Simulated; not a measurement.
# Atoms in BaNa₂

BaNa₂, hexagonal, space group P6₃/mmc (No. 194); a = 7.182 Å and c = 11.672 Å. The picture shows the structure after relaxing cell and atoms with PBEsol.

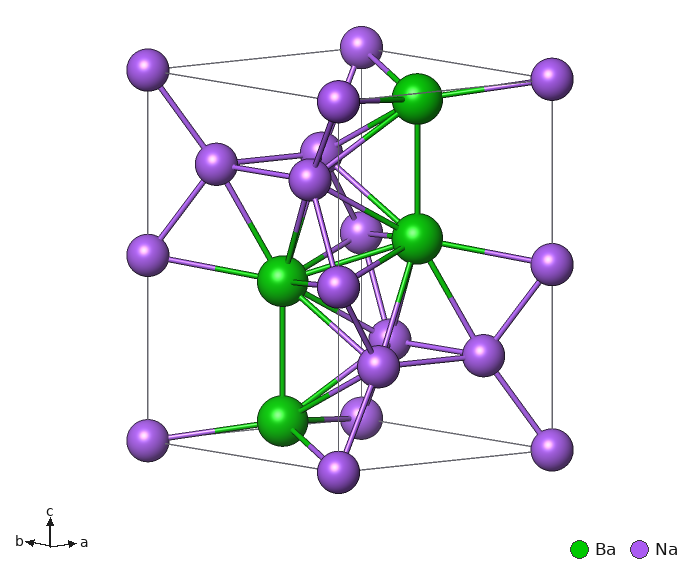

Thin lines mark the conventional cell.

Around each Ba lie twelve Na and four Ba, twelve at 4.17–4.21 Å and four at 4.39–4.40 Å. Each Na has six Na and six Ba neighbours, 3.53–4.21 Å away, at the corners of a distorted icosahedron.

With 4 formula units in a cell of 521.5 Å³ the density is 2.33 g/cm³. Whether BaNa₂ takes this structure at room conditions isn't tested here.

Measured cost: 3.3 min on 1 thread of Arm Neoverse V1, shared host (cell relaxation, PBEsol, BaNa2, 12 atoms, k-mesh 6×6×4, cutoff 420 eV).
